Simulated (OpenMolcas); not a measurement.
Run report: Co²⁺, multiconfigurational calculation

Co²⁺, among 4 point charges of −0.5 e at 2.01 Å, square (D4h), whose field is part of the energies. Computed at this level: state-averaged SS-CASPT2, IPEA shift 0.25, imaginary shift 0.1 hartree, closed shells 3s 3p correlated, active space 7 electrons in the shell 3d, basis ANO-RCC-VDZP, DKH2 scalar Hamiltonian, spin-orbit coupling by RASSI with atomic mean-field integrals (OpenMolcas).

**Summary**

| quantity | value |
| --- | --- |
| outcome | converged |
| energy of the lowest spin-free term | −1392.45644 hartree |
| energy of the lowest spin-orbit level | −1392.45945 hartree |
| CASPT2 correlation energy | −0.3895 hartree |
| largest spread among components of a term | 0.0 cm⁻¹ |
| lowest reference weight | 0.932 |
| hardware | 1 CPU thread, shared host |
| wall time | 5.1 s |

**Notes**

Caveats: point charges lack covalency, field too small at true ligand charges; small active space favours high spin, ground spin may be wrong.

**Input file**
```
&GATEWAY
Coord
1

Co 0.0 0.0 0.0
Basis=ANO-RCC-VDZP
Group=XYZ
NoMove
AngMom=0.0 0.0 0.0
AMFI
XField
2 Angstrom 0
2.010000 0.000000 0.000000 -0.500000
0.000000 2.010000 0.000000 -0.500000
&SEWARD
&RASSCF
FileOrb=start.orb
Symmetry=1
Spin=4
nActEl=7 0 0
Inactive=3 6
Ras2=5 0
CIRoot=10 10 1
SDav=10
CIMx=300
Iter=120 100
PrWF=0.3
OrbListing=Nothing
MaxOrb=0
>>> COPY $Project.JobIph JOB001
&RASSCF
FileOrb=start.orb
Symmetry=1
Spin=2
nActEl=7 0 0
Inactive=3 6
Ras2=5 0
CIRoot=40 40 1
SDav=40
CIMx=300
Iter=120 100
PrWF=0.3
OrbListing=Nothing
MaxOrb=0
>>> COPY $Project.JobIph JOB002
&RASSI
NrOfJobIphs=2 10 40
1 2 3 4 5 6 7 8 9 10
1 2 3 4 5 6 7 8 9 10 11 12 13 14 15 16 17 18 19 20 21 22 23 24 25 26 27
28 29 30 31 32 33 34 35 36 37 38 39 40
IphNames
JOB001
JOB002
EJob
SpinOrbit
DIPRint=1.0
SOCoupling=1000.0
Subsets=2
Property=9
'ANGMOM' 1 'ANGMOM' 2 'ANGMOM' 3 'MLTPL  1' 1 'MLTPL  1' 2 'MLTPL  1' 3
'AMFI' 1 'AMFI' 2 'AMFI' 3
SOProperty=3
'ANGMOM' 1 'ANGMOM' 2 'ANGMOM' 3
>>> COPY JOB001 $Project.JobIph
&CASPT2
Multistate=10 1 2 3 4 5 6 7 8 9 10
NoMult
Frozen=2 3
IPEA=0.25
Imaginary=0.1
MaxIter=60
WThr=0.0 0.3 0.05
PrWF=0.5
NoMix
>>> COPY JOB002 $Project.JobIph
&CASPT2
Multistate=40 1 2 3 4 5 6 7 8 9 10 11 12 13 14 15 16 17 18 19 20 21 22
23 24 25 26 27 28 29 30 31 32 33 34 35 36 37 38 39 40
NoMult
Frozen=2 3
IPEA=0.25
Imaginary=0.1
MaxIter=60
WThr=0.0 0.3 0.05
PrWF=0.5
NoMix
```

The file start.orb holds starting orbitals from an earlier step. A driver script formed the levels outside the program, from RASSI's spin-orbit matrix and the CASPT2 energies (for multi-state variants, the effective Hamiltonian), averaged over the components of each term or state. The log and the time are those of the CASPT2 step.

Command:
```bash
OMP_NUM_THREADS=1 MOLCAS_MEM=1689 MOLCAS_PROJECT=a pymolcas a.inp > a.log  # once for each step of the input, in one work folder
```

**Log (extracts)**
```
--- CASPT2 ---
Orbital specifications:
      -----------------------

      Symmetry species                           1   2
                                                ag  au
      Frozen orbitals                            2   3
      Inactive orbitals                          1   3
      Active orbitals                            5   0
      Secondary orbitals                         7  13
      Deleted orbitals                           0   0
      Number of basis functions                 15  19
Type of calculation                        SS-CASPT2
      Fock operator                              state-specific
      IPEA shift                                 0.25
      Real shift                                 0.00
      Imaginary shift                            0.10
      The input orbitals will be transformed to quasi-canonical
Reference energy:       -1392.0669449741
      E2 (Non-variational):      -0.3893611946
      Shift correction:          -0.0001356731
      E2 (Variational):          -0.3894968677
      Total energy:           -1392.4564418418
      Residual norm:              0.0000002627
      Reference weight:           0.93977
      Contributions to the CASPT2 correlation energy
      Active & Virtual Only:         -0.1611168680
      One Inactive Excited:          -0.1678838097
      Two Inactive Excited:          -0.0603605169
Reference energy:       -1392.0654704756
      E2 (Non-variational):      -0.3890996184
      Shift correction:          -0.0001351401
      E2 (Variational):          -0.3892347585
      Total energy:           -1392.4547052341
      Residual norm:              0.0000002848
      Reference weight:           0.93985
      Contributions to the CASPT2 correlation energy
      Active & Virtual Only:         -0.1608980651
      One Inactive Excited:          -0.1678808955
      Two Inactive Excited:          -0.0603206578
::    CASPT2 Root  1     Total energy:  -1392.45644184
::    CASPT2 Root  2     Total energy:  -1392.45470523
::    CASPT2 Root  3     Total energy:  -1392.45470524
::    CASPT2 Root  4     Total energy:  -1392.45043008
::    CASPT2 Root  5     Total energy:  -1392.44855286
::    CASPT2 Root  6     Total energy:  -1392.44855286
::    CASPT2 Root  7     Total energy:  -1392.44355235
::    CASPT2 Root  8     Total energy:  -1392.38525248
::    CASPT2 Root  9     Total energy:  -1392.38525247
::    CASPT2 Root 10     Total energy:  -1392.36324297
--- CASPT2 ---
Orbital specifications:
      -----------------------

      Symmetry species                           1   2
                                                ag  au
      Frozen orbitals                            2   3
      Inactive orbitals                          1   3
      Active orbitals                            5   0
      Secondary orbitals                         7  13
      Deleted orbitals                           0   0
      Number of basis functions                 15  19
Type of calculation                        SS-CASPT2
      Fock operator                              state-specific
      IPEA shift                                 0.25
      Real shift                                 0.00
      Imaginary shift                            0.10
      The input orbitals will be transformed to quasi-canonical
Reference energy:       -1391.9815530111
      E2 (Non-variational):      -0.3985820814
      Shift correction:          -0.0001390729
      E2 (Variational):          -0.3987211543
      Total energy:           -1392.3802741653
      Residual norm:              0.0000006937
      Reference weight:           0.93785
      Contributions to the CASPT2 correlation energy
      Active & Virtual Only:         -0.1646305654
      One Inactive Excited:          -0.1721344928
      Two Inactive Excited:          -0.0618170231
Reference energy:       -1391.9809751246
      E2 (Non-variational):      -0.3991290831
      Shift correction:          -0.0001392793
      E2 (Variational):          -0.3992683624
      Total energy:           -1392.3802434870
      Residual norm:              0.0000008045
      Reference weight:           0.93765
      Contributions to the CASPT2 correlation energy
      Active & Virtual Only:         -0.1648401311
      One Inactive Excited:          -0.1725114130
      Two Inactive Excited:          -0.0617775391
::    CASPT2 Root  1     Total energy:  -1392.38027417
::    CASPT2 Root  2     Total energy:  -1392.38024349
::    CASPT2 Root  3     Total energy:  -1392.37857107
::    CASPT2 Root  4     Total energy:  -1392.37857107
::    CASPT2 Root  5     Total energy:  -1392.37683554
::    CASPT2 Root  6     Total energy:  -1392.37524735
::    CASPT2 Root  7     Total energy:  -1392.37490199
::    CASPT2 Root  8     Total energy:  -1392.37490199
::    CASPT2 Root  9     Total energy:  -1392.37493621
::    CASPT2 Root 10     Total energy:  -1392.35852106
::    CASPT2 Root 11     Total energy:  -1392.35852106
::    CASPT2 Root 12     Total energy:  -1392.35788981
::    CASPT2 Root 13     Total energy:  -1392.35126135
::    CASPT2 Root 14     Total energy:  -1392.35961455
::    CASPT2 Root 15     Total energy:  -1392.36206912
::    CASPT2 Root 16     Total energy:  -1392.36206911
::    CASPT2 Root 17     Total energy:  -1392.34666662
::    CASPT2 Root 18     Total energy:  -1392.34666662
::    CASPT2 Root 19     Total energy:  -1392.34408109
::    CASPT2 Root 20     Total energy:  -1392.33994232
::    CASPT2 Root 21     Total energy:  -1392.35083545
::    CASPT2 Root 22     Total energy:  -1392.33849051
::    CASPT2 Root 23     Total energy:  -1392.33849051
::    CASPT2 Root 24     Total energy:  -1392.33821675
::    CASPT2 Root 25     Total energy:  -1392.34562890
::    CASPT2 Root 26     Total energy:  -1392.34491137
::    CASPT2 Root 27     Total energy:  -1392.34491137
::    CASPT2 Root 28     Total energy:  -1392.34438275
::    CASPT2 Root 29     Total energy:  -1392.28088703
::    CASPT2 Root 30     Total energy:  -1392.28088703
```

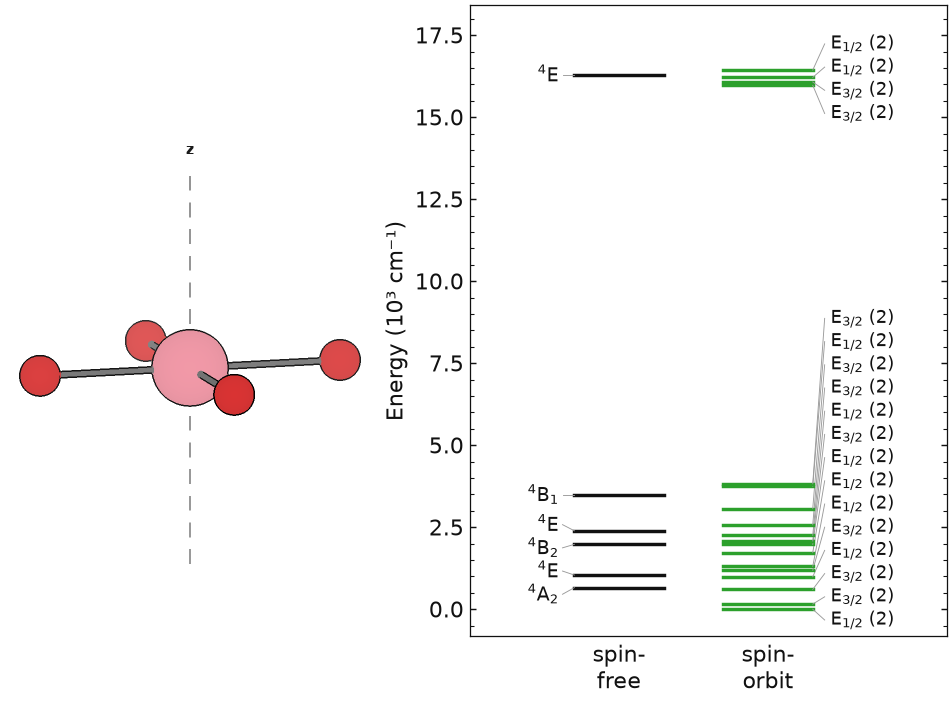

Fig. 1: Co²⁺ (3d⁷) among 4 point charges of −0.5 e at 2.01 Å, arranged as: square (D4h), with its levels. Labels give the representation in O, Td, D4 or D3 as the site allows (double group for half-integer spin) where it could be assigned and, in brackets, the degeneracy; spin-free states, where drawn, share the zero of the spin-orbit levels. The ground level is E₁/₂, a Kramers doublet, 100 % from states of spin multiplicity 4. Its principal g values are 1.67, 6.54 and 6.54, easy-plane. The next level lies at 156 cm⁻¹ (E₃/₂). The lowest spin-free state is ⁴A₂, from the free-ion F term; of the same spin there follow at 381 cm⁻¹ (⁴E), 1,320 cm⁻¹ (⁴B₂) and 1,730 cm⁻¹ (⁴E) above it.
